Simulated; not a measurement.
System: Hf2Ni.

```yaml
crystal:
  lattice:
    - [6.40500, 0.00000, 0.00000]
    - [0.00000, 6.40500, 0.00000]
    - [0.00000, 0.00000, 5.25200]
  atoms:
    - { symbol: Hf, position: [0.16520, 0.66520, 0.00000] }
    - { symbol: Hf, position: [0.66520, 0.16520, 0.50000] }
    - { symbol: Hf, position: [0.33480, 0.16520, 0.00000] }
    - { symbol: Hf, position: [0.83480, 0.66520, 0.50000] }
    - { symbol: Hf, position: [0.83480, 0.33480, 0.00000] }
    - { symbol: Hf, position: [0.33480, 0.83480, 0.50000] }
    - { symbol: Hf, position: [0.16520, 0.33480, 0.50000] }
    - { symbol: Hf, position: [0.66520, 0.83480, 0.00000] }
    - { symbol: Ni, position: [0.00000, 0.00000, 0.25000] }
    - { symbol: Ni, position: [0.50000, 0.50000, 0.75000] }
    - { symbol: Ni, position: [0.00000, 0.00000, 0.75000] }
    - { symbol: Ni, position: [0.50000, 0.50000, 0.25000] }
```

Space group I4/mcm; computed pressure about −5 GPa in this cell; computed without spin polarisation.

Method: DFT PBEsol, scalar-relativistic, plane waves, PAW.

Q: Predict the valence pseudo-density and electron localisation function between the atoms.

A: Ni–Ni (2.63 Å): ρ at the midpoint is about 0.3 e/Å³; the ELF is about 0.35 at the midpoint.

Q: Metal or insulator at this level of theory?

A: It is metallic or semimetallic at this level of theory: no gap opens.

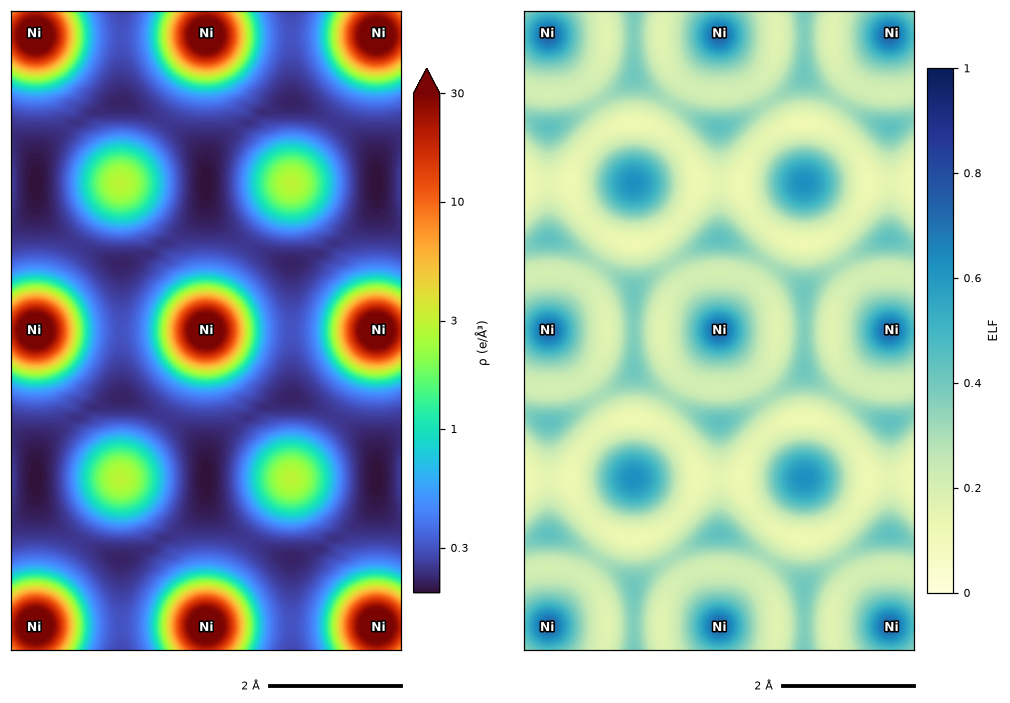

Computed valence pseudo-density and electron localisation function on the (11̄0) plane of the conventional cell, in this order. Atoms just off the plane (Hf, 0.8 Å away) can leave unmarked features too.

Cost: the PBEsol relaxation behind this (6 atoms in its input) took 5.1 min (wall time) on one thread of Arm Neoverse V1, with a peak memory of 0.88 GiB. The command was `dft run input.yaml --threads 1 --pin off --max-ram 2560MiB --backend cpu --events-out ev --progress --plain --runs-dir out`. The host was shared, and the program was a development build.
